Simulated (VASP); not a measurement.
# Electron bands of Nb

Nb, cubic, space group Im3̄m (No. 229), with a = 3.309 Å. These bands were calculated in VASP with the PBE functional (11 × 11 × 11 k-points). Zero is the Fermi level.

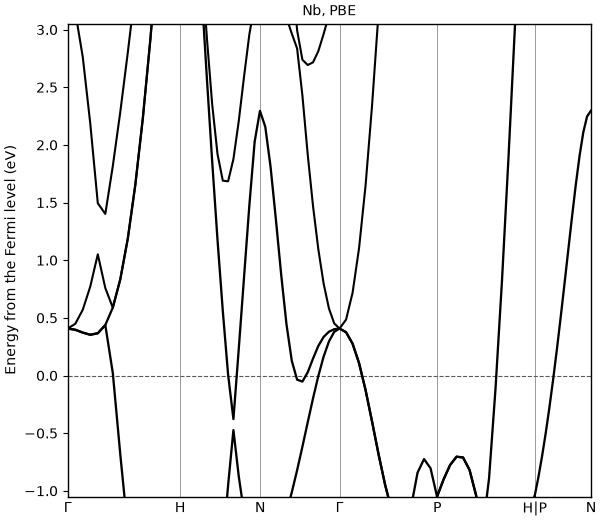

There is no gap: two bands pass through the Fermi level on the path. The lowest of them runs from −3.65 eV at H to 0.44 eV between Γ and H (about 33 % of the way from Γ). Another, higher up, runs from −1.42 eV between P and Γ (about 33 % of the way from P) to 5.60 eV at H.

The run (VASP, SCF and bands, PBE, Nb, 1 atom, k-mesh 11×11×11, cutoff 400 eV) took 9 s on 2 MPI ranks of AMD EPYC 7R13 (Zen 3), shared host.
